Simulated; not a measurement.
Field-gradient calculation of Cd27SeS26 (part 1 of 3)

System: Cd27SeS26 (defect cell, 54 atoms in the cell).
Method: DFT, PBE, plane waves, PAW, spin-polarised.

The structure derives from an entry of the Crystallography Open Database.

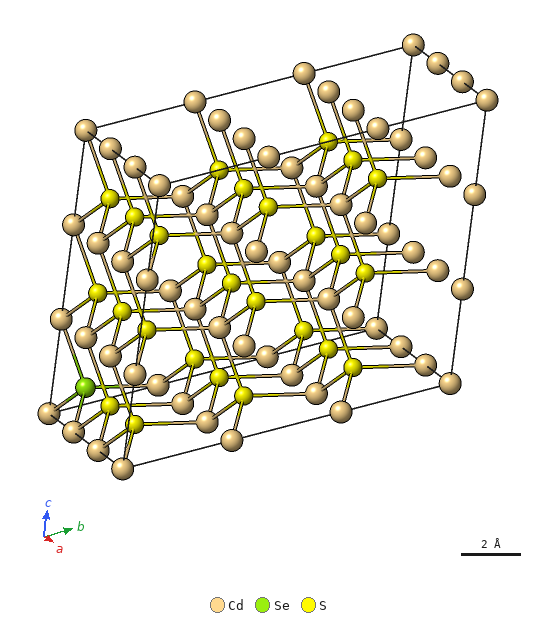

Figure 1. The structure as given in the input (ball-and-stick view of the cell of the calculation, seen slightly off an axis). Near neighbours in the crystal (not all of them lie inside the picture): Cd has 3 S at 2.53 Å and 1 Se at 2.53 Å; Cd has 4 S at 2.53 Å; Se has 4 Cd at 2.53 Å; S has 4 Cd at 2.53 Å.

## The input
```yaml
crystal:
  lattice:
    - [0.0, 8.7495, 8.7495]
    - [8.7495, 0.0, 8.7495]
    - [8.7495, 8.7495, 0.0]
  atoms:
    - { symbol: Cd, position: [0.0, 0.0, 0.0] }
    - { symbol: Cd, position: [0.0, 0.0, 0.3333333333] }
    - { symbol: Cd, position: [0.0, 0.0, 0.6666666667] }
    - { symbol: Cd, position: [0.0, 0.3333333333, 0.0] }
    - { symbol: Cd, position: [0.0, 0.3333333333, 0.3333333333] }
    - { symbol: Cd, position: [0.0, 0.3333333333, 0.6666666667] }
    - { symbol: Cd, position: [0.0, 0.6666666667, 0.0] }
    - { symbol: Cd, position: [0.0, 0.6666666667, 0.3333333333] }
    - { symbol: Cd, position: [0.0, 0.6666666667, 0.6666666667] }
    - { symbol: Cd, position: [0.3333333333, 0.0, 0.0] }
    - { symbol: Cd, position: [0.3333333333, 0.0, 0.3333333333] }
    - { symbol: Cd, position: [0.3333333333, 0.0, 0.6666666667] }
    - { symbol: Cd, position: [0.3333333333, 0.3333333333, 0.0] }
    - { symbol: Cd, position: [0.3333333333, 0.3333333333, 0.3333333333] }
    - { symbol: Cd, position: [0.3333333333, 0.3333333333, 0.6666666667] }
    - { symbol: Cd, position: [0.3333333333, 0.6666666667, 0.0] }
    - { symbol: Cd, position: [0.3333333333, 0.6666666667, 0.3333333333] }
    - { symbol: Cd, position: [0.3333333333, 0.6666666667, 0.6666666667] }
    - { symbol: Cd, position: [0.6666666667, 0.0, 0.0] }
    - { symbol: Cd, position: [0.6666666667, 0.0, 0.3333333333] }
    - { symbol: Cd, position: [0.6666666667, 0.0, 0.6666666667] }
    - { symbol: Cd, position: [0.6666666667, 0.3333333333, 0.0] }
    - { symbol: Cd, position: [0.6666666667, 0.3333333333, 0.3333333333] }
    - { symbol: Cd, position: [0.6666666667, 0.3333333333, 0.6666666667] }
    - { symbol: Cd, position: [0.6666666667, 0.6666666667, 0.0] }
    - { symbol: Cd, position: [0.6666666667, 0.6666666667, 0.3333333333] }
    - { symbol: Cd, position: [0.6666666667, 0.6666666667, 0.6666666667] }
    - { symbol: Se, position: [0.0833333333, 0.0833333333, 0.0833333333] }
    - { symbol: S, position: [0.0833333333, 0.0833333333, 0.4166666667] }
    - { symbol: S, position: [0.0833333333, 0.0833333333, 0.75] }
    - { symbol: S, position: [0.0833333333, 0.4166666667, 0.0833333333] }
    - { symbol: S, position: [0.0833333333, 0.4166666667, 0.4166666667] }
    - { symbol: S, position: [0.0833333333, 0.4166666667, 0.75] }
    - { symbol: S, position: [0.0833333333, 0.75, 0.0833333333] }
    - { symbol: S, position: [0.0833333333, 0.75, 0.4166666667] }
    - { symbol: S, position: [0.0833333333, 0.75, 0.75] }
    - { symbol: S, position: [0.4166666667, 0.0833333333, 0.0833333333] }
    - { symbol: S, position: [0.4166666667, 0.0833333333, 0.4166666667] }
    - { symbol: S, position: [0.4166666667, 0.0833333333, 0.75] }
    - { symbol: S, position: [0.4166666667, 0.4166666667, 0.0833333333] }
    - { symbol: S, position: [0.4166666667, 0.4166666667, 0.4166666667] }
    - { symbol: S, position: [0.4166666667, 0.4166666667, 0.75] }
    - { symbol: S, position: [0.4166666667, 0.75, 0.0833333333] }
    - { symbol: S, position: [0.4166666667, 0.75, 0.4166666667] }
    - { symbol: S, position: [0.4166666667, 0.75, 0.75] }
    - { symbol: S, position: [0.75, 0.0833333333, 0.0833333333] }
    - { symbol: S, position: [0.75, 0.0833333333, 0.4166666667] }
    - { symbol: S, position: [0.75, 0.0833333333, 0.75] }
    - { symbol: S, position: [0.75, 0.4166666667, 0.0833333333] }
    - { symbol: S, position: [0.75, 0.4166666667, 0.4166666667] }
    - { symbol: S, position: [0.75, 0.4166666667, 0.75] }
    - { symbol: S, position: [0.75, 0.75, 0.0833333333] }
    - { symbol: S, position: [0.75, 0.75, 0.4166666667] }
    - { symbol: S, position: [0.75, 0.75, 0.75] }
kpoints:
  mp_grid: { grid: [2, 2, 2] }
scf:
  occupations: { method: fermi_dirac, width: 0.01 }
  convergence: { dr2_threshold: 0.0001 }
hamiltonian:
  xc: pbe
  pseudopotentials: { kind: paw }
output:
  forces: true
  stress: true
  populations: true
  efg: { quadrupole_moments_barn: { S: -0.0694 }, contact_densities: true }
magnetization:
  spin_polarized: true
```

Run on 4 threads of Intel Xeon (Granite Rapids), 64 GiB of memory available, shared host.

Launch command:
```bash
dft run input.yaml --threads 4 --pin off --max-ram 8192MiB --backend cpu --events-out ev --progress --plain --runs-dir out
```

## Log
```
Warning: scf.convergence.dr2_threshold = 1e-4 eV is looser than this run's default, which is 1e-7 eV or tighter. The error in the forces grows as the threshold's square root, so leave the key out unless less accurate forces are enough
Warning: output.stress: scf.convergence.dr2_threshold = 1e-4 eV is looser than the 5.4e-9 eV advised for a printed stress (1e-10 eV for each atom of the cell: 54). What an SCF threshold leaves in a stress goes as its square root, and in the free energy as the threshold itself, and one threshold admits the most on a small cell: of the crystals measured, under no hybrid functional and no lock of the moments, on runs that ended without the residual-converged pass, on stresses that held no estimate of that error, the worst erred by over 100 MPa in a component at 1e-7 eV an atom and by under 5 at 1e-10. Set scf.convergence.dr2_threshold to 5.4e-9 eV or tighter. The threshold is an SCF's pass mark: one that does not reach it within its budget of iterations ends unconverged, or closes short of it on a stop that the run arms, and scf.convergence.dr2_threshold's page says what that costs each kind of run
Cd: output.efg is read without spin–orbit coupling, which moves field gradients at and beside such atoms by some per cent and up to a factor of two; PAW files take it under magnetization.noncollinear and magnetization.spin_orbit
Engine: dft, x86_64-unknown-linux-gnu
Pseudopotentials: kind: paw
Pseudopotential: Cd, paw, valence charge 20, recommended cutoff 420 eV (normal), Cd.paw
Pseudopotential: Se, paw, valence charge 16, recommended cutoff 420 eV (normal), Se.paw
Pseudopotential: S, paw, valence charge 6, recommended cutoff 420 eV (normal), S.paw
Functional definition: PBE
  parameter kappa = 0.804
  parameter beta = 0.06672455060314922
  exchange = pbe_x(kappa = kappa, mu = beta*pi^2/3)
  correlation = pbe_c(beta = beta)
Crystal: 54 atoms, lattice volume = 1339.614 Å³
Basis set: ecut = 420 eV, 26229 PW (Γ), exchange–correlation on 180×180×180 points (8 copies of the dense FFT grid, shifted against one another)
Bands: 428, of which v1, the nominal top of the filled ones, is band 356 counted from 1 (355 counted from 0)
Symmetry: 24 space group operations
Space group: F-43m (ITA 216), of the structure as read, at distance tolerance 1.1e-4 Å
k-points: 3 of 8
Non-local potential: Cd, projectors of the file, l = 0: 3, l = 1: 2, l = 2: 2, l = 3: 1
Non-local potential: Se, projectors of the file, l = 0: 2, l = 1: 2, l = 2: 3, l = 3: 1
Non-local potential: S, projectors of the file, l = 0: 2, l = 1: 2, l = 2: 2
PAW form: soft (Blöchl's): semilocal exchange-correlation on the pseudo side does not see the compensation charge
PAW one-centre angular grid: Cd, 590 points (default); XC on 64 Gauss nodes
PAW one-centre angular grid: Se, 590 points (default); XC on 64 Gauss nodes
PAW one-centre angular grid: S, 110 points (default); XC on 64 Gauss nodes
Initial density: superposition of atomic densities (chi_scale 0.1, normalization cell, long waves kept (reshape's long-wave potential 0.12 eV rms))
Initial wavefunctions: pseudopotential atomic-orbital guess
Functional: x = pbe(κ = 0.804, μ = 0.2195149727645171), c = pbe(β = 0.06672455060314922)
iter 1 solved again at ethr=1.96e-3 eV; its pass at ethr=3.10e-3 eV (dr2=1.39e1 eV) is discarded
SCF iter   1: F=—  HF=-251830.963059 eV  |F-HF|=—  |Δ(HF+E_count)|=         —  Δρ=1.57e-2 (↑1.57e-2 ↓1.57e-2)  dr2=1.40e1  dr2_m=0.00e0  M=0.000 μB ∫|m|=0.000 μB  β_m=0.30  ethr=1.96e-3  ⟨swp⟩=6.0  Hψ=6621  notcnv=0  defer=1
preconditioner: auto → Resta (q_TF=auto, 2.456 Å⁻¹)  ε∞=4.7  [insulator: Δε(μ)=0.902 eV  Ē_g=11.688 eV  σ=0.010 eV  W_gap=1.00  n_scr=330 (ndim 8)  ℏωp=22.4 eV  f_vac=0.072  D(μ)=0.00/eV (n_scr^D=0)  ε∞_Penn≈4.7]
spin=Collinear: Resta preconditioning applied to the charge; magnetization (m = ρ↑ − ρ↓) channel mixes plain (no charge-response kernel on spin).
SCF iter   2: F=—  HF=-251828.557686 eV  |F-HF|=—  |Δ(HF+E_count)|=    2.41e0  Δρ=1.03e-2 (↑1.03e-2 ↓1.03e-2)  dr2=5.97e0  dr2_m=0.00e0  M=0.000 μB ∫|m|=0.000 μB  β_m=0.55  ethr=1.96e-3  ⟨swp⟩=2.0  Hψ=1507  notcnv=0  defer=28
SCF iter   3: F=—  HF=-251822.796511 eV  |F-HF|=—  |Δ(HF+E_count)|=    5.76e0  Δρ=3.73e-3 (↑2.82e-3 ↓3.73e-3)  dr2=3.08e-1  dr2_m=5.85e-2  M=3.606 μB ∫|m|=3.611 μB  ethr=8.38e-4  ⟨swp⟩=2.3  Hψ=2106  notcnv=0  defer=191
Mixer restart at iter 3: flushing history
SCF iter   4: F=—  HF=-251827.301378 eV  |F-HF|=—  |Δ(HF+E_count)|=         —  Δρ=3.54e-3 (↑3.54e-3 ↓3.27e-3)  dr2=3.41e-1  dr2_m=5.32e-2  M=0.000 μB ∫|m|=0.286 μB  β_m=0.55  ethr=4.33e-5  ⟨swp⟩=3.5  Hψ=4251  notcnv=0  defer=376
Mixer restart at iter 4: flushing history
SCF iter   5: F=—  HF=-251827.384944 eV  |F-HF|=—  |Δ(HF+E_count)|=         —  Δρ=1.54e-3 (↑1.54e-3 ↓1.54e-3)  dr2=1.33e-1  dr2_m=0.00e0  M=0.000 μB ∫|m|=0.000 μB  β_m=0.55  ethr=4.33e-5  ⟨swp⟩=4.3  Hψ=2989  notcnv=0  defer=191
SCF iter   6: F=—  HF=-251827.404996 eV  |F-HF|=—  |Δ(HF+E_count)|=   2.01e-2  Δρ=9.27e-4 (↑9.27e-4 ↓9.27e-4)  dr2=5.64e-2  dr2_m=0.00e0  M=0.000 μB ∫|m|=0.000 μB  β_m=0.78  ethr=1.87e-5  ⟨swp⟩=2.0  Hψ=1504  notcnv=0  defer=191
SCF iter   7: F=—  HF=-251827.436281 eV  |F-HF|=—  |Δ(HF+E_count)|=   3.13e-2  Δρ=1.48e-4 (↑1.48e-4 ↓1.48e-4)  dr2=1.31e-3  dr2_m=0.00e0  M=0.000 μB ∫|m|=0.000 μB  β_m=0.89  ethr=7.92e-6  ⟨swp⟩=2.7  Hψ=1857  notcnv=0  defer=191
SCF iter   8: F=—  HF=-251827.439197 eV  |F-HF|=—  |Δ(HF+E_count)|=   2.92e-3  Δρ=3.38e-5 (↑3.38e-5 ↓3.38e-5)  dr2=9.58e-5  dr2_m=0.00e0  M=0.000 μB ∫|m|=0.000 μB  β_m=0.77  ethr=1.83e-7  ⟨swp⟩=2.0  Hψ=1862  notcnv=0  defer=191
SCF iter   9: F=-251827.439291 eV  HF=-251827.439262 eV  |F-HF|=2.82e-5  |Δ(HF+E_count)|=   6.58e-5  Δρ=1.45e-5 (↑1.45e-5 ↓1.45e-5)  dr2=9.67e-6  dr2_m=0.00e0  M=0.000 μB ∫|m|=0.000 μB  ethr=1.35e-8  ⟨swp⟩=10.3  Hψ=5823  notcnv=0
SCF 1 converged in 9 iterations: F = -251827.439291 eV  dr2 = 9.67e-6
  greatest PAW one-centre occupation: 1.000 electrons in one spin orbital (limit 2), on the Cd atom at site 9 (counted from 0), in its partial waves of l = 0
solved again in the potential of the output density, both published band edges hold within their bars, but not every published eigenvalue does: in spin ↑, 15 eigenvalues moved, the lowest at band 108; the one that moved furthest (k=2, band 110), published at -39.643 eV, moved by 0.012 eV, against a bar of 0.010 eV; in spin ↓, 15 eigenvalues moved, the lowest at band 108; the one that moved furthest (k=2, band 110), published at -39.643 eV, moved by 0.012 eV, against a bar of 0.010 eV (bands and k-points counted from 0; bands.shift_under_output_density.table_levels in the report). At each k-point, in each spin channel, the i-th published eigenvalue, in ascending order, is compared with the i-th on the output side: "moved" is said of an eigenvalue by its index, where the two differ by more than its bar. The level there was still moving when the self-consistency loop ended, or the two rows pair different levels: a move about equal to the distance to the next published one (band + 1 or band - 1 at that k-point) is a sign that the rows do. An eigenvalue that was not read stands at or over a band that did not come within the tolerance in that solve, or its shift or its bar came out as no number: whether it is settled is not known. No published value changes. The gap rests on the edges (bands.shift_under_output_density.edges has each edge's value on the output side and its bar; band_edges_ev has the published values)
SCF converged after 9 iterations
Magnetization: 0.0000 μB (356.0000 up, 356.0000 down)
Absolute magnetization: 0.0000 μB (∫|ρ↑−ρ↓|)
Spin contamination: 0.0000 ħ² per cell (⟨S²⟩ above its minimum at these occupations)
Per-site moments (μB) at R_I (Å): [(0.0, 1.041877274577455), (0.0, 1.041877274577455), (0.0, 1.041877274577455), (0.0, 1.041877274577455), (0.0, 1.0418772746816425), (0.0, 1.0418772746816427), (0.0, 1.041877274577455), (0.0, 1.0418772746816427), (0.0, 1.041877274577455), (0.0, 1.041877274577455), (0.0, 1.0418772746816425), (0.0, 1.0418772746816427), (0.0, 1.0418772746816427), (0.0, 1.041877274890018), (0.0, 1.0418772746816427), (0.0, 1.0418772746816427), (0.0, 1.0418772746816427), (0.0, 1.0418772745774545), (0.0, 1.041877274577455), (0.0, 1.0418772746816427), (0.0, 1.041877274577455), (0.0, 1.0418772746816427), (0.0, 1.0418772746816427), (0.0, 1.0418772745774545), (0.0, 1.041877274577455), (0.0, 1.0418772745774545), (0.0, 1.041877274577456), (0.0, 1.041877274577455), (0.0, 1.0418772745774558), (0.0, 1.041877274577455), (0.0, 1.0418772745774558), (0.0, 1.0418772747858303), (0.0, 1.041877274577455), (0.0, 1.041877274577455), (0.0, 1.041877274577455), (0.0, 1.0418772745774545), (0.0, 1.0418772745774558), (0.0, 1.0418772747858303), (0.0, 1.041877274577455), (0.0, 1.0418772747858303), (0.0, 1.0418772747858305), (0.0, 1.0418772746816423), (0.0, 1.041877274577455), (0.0, 1.0418772746816423), (0.0, 1.0418772746816423), (0.0, 1.041877274577455), (0.0, 1.041877274577455), (0.0, 1.0418772745774545), (0.0, 1.041877274577455), (0.0, 1.0418772746816423), (0.0, 1.0418772746816423), (0.0, 1.0418772745774545), (0.0, 1.0418772746816423), (0.0, 1.0418772745774552)]
Free energy (F): -251827.439291 eV
Harris-Foulkes:  -251827.439262 eV  (|F-HF|=2.82e-5)
Internal energy: -251827.439291 eV  (E = F + TS)
E sigma→0 (E₀):  -251827.439291 eV
Fermi energy:    7.578061 eV
--- Per-component energies (eV) ---
  E_band       = -14026.631311
  E_kinetic    = 16540.461181
  E_local      = -111127.261536  (includes V_loc(G=0)·N_el)
  E_nonlocal   = 1052.775440
  E_hartree    = 51183.111326
  E_xc         = -7406.747464
  E_vxc        = -8362.932867  (∫ρ·V_xc dr)
  E_paw        = -127771.596761  (= ΣΔE_a)
  E_vpaw       = -14495.741236  (= ΣTr[D̂ρ^β])
  E_aug_tail   = -0.000156  (compensation charges beyond the density's cutoff)
  E_ewald      = -74298.181321
  E_smearing   = -0.000000  (= −TS)
  E_closure    = -0.000000  (closes the sum)
  Σ components = -251827.439291   (vs F -251827.439291, Δ=0.00e0)
```
